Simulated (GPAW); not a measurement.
# A resonance of the N K edge of BN (Qingsongite, F-43m) against bond length

The cell was scaled uniformly, with the atoms at fixed fractional places, and the N K spectrum of atom 1 (4 B at 1.57 Å (tetrahedral, site symmetry -43m) at V × 1) was computed each time (GPAW, LDA, full core hole (charged cell), 16-atom cell with 5.1 Å between holes, 6×6×6 k points, dipole transitions, Gaussian full width 0.9 eV up to 4 eV, rising linearly to 3.5 eV at 25 eV). One of the maxima over 12 eV that can be followed through the series is drawn at random; its energy counts from each run's own zero, the lowest empty level, and is refined by a parabola through three grid points.

| volume | nearest distance R (Å) | maximum (eV) |
| --- | --- | --- |
| V × 0.94 | 1.533 | ? |
| V × 0.97 | 1.550 | 15.03 |
| V × 1 | 1.565 | 14.70 |
| V × 1.03 | 1.581 | 14.38 |
| V × 1.06 | 1.596 | 14.09 |

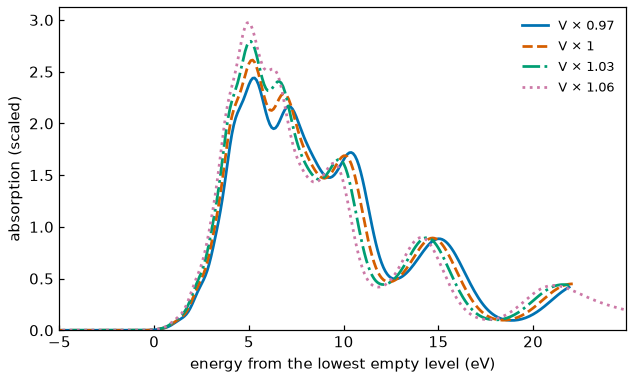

The spectra of the runs whose value is given.

Question: A scattering resonance should follow E = a + b/R². Fit this to the given rows and predict the maximum at V × 0.94.

With x = 1/R²: 0.41623, 0.40829, 0.40007 and 0.39259 Å⁻², mean 0.40429; the mean of E is 14.550 eV. Σ(x − x̄)(E − Ē) = 0.01243 and Σ(x − x̄)² = 0.0003133, so b = 39.7 eV Å² and a = 14.550 − 39.7 × 0.40429 = -1.49 eV. The line passes the given rows within 0.01 eV. At R = 1.533 Å, x = 0.42552 and E = 15.39 eV. The run gives 15.37 eV: the extrapolation misses by +0.02 eV, against a total move of 1.28 eV over the series. The offset a shouldn't be read as the rule's energy origin: the zero itself moves with volume. Over so small a range of R any smooth trend fits this form. The holes are only 5.1 Å apart, so the shape is probably not converged with cell size; no larger cell was run here. The mesh is coarse (0.25 Å⁻¹ between points), so small maxima may be mesh ripples.

Measured cost of this study's runs, whether or not they are used above (GPAW, LDA, BN, cutoff 500 eV), all on 4 MPI ranks of Arm Neoverse V2, shared host:

| run | atoms | k-mesh | spectrum's k-mesh | empty bands | core hole | wall time |
| --- | --- | --- | --- | --- | --- | --- |
| SCF | 2 | 12×12×12 | – | – | – | 3.5 s |
| core-level spectrum | 16 | 4×4×4 | 6×6×6 | 59 | FCH | 46 s |
| core-level spectrum | 16 | 4×4×4 | 6×6×6 | 56 | FCH | 44 s |
| core-level spectrum | 16 | 4×4×4 | 6×6×6 | 58 | FCH | 43 s |
| core-level spectrum | 16 | 4×4×4 | 6×6×6 | 61 | FCH | 50 s |
| core-level spectrum | 16 | 4×4×4 | 6×6×6 | 63 | FCH | 51 s |

[Hosts, paths, dates, database ids (printed as entryN), source tags and the programs' standing remarks are cut or masked in the printed files.]

[Lists of maxima count a maximum above −3 eV only where it reaches 4 % of the highest in the window and stands out from its surroundings by 2 % of it (1.5 % where it reaches 55 %); shoulders and weaker maxima are passed over, and of the rest the first, up to two pre-edge ones and the few strongest are named.]
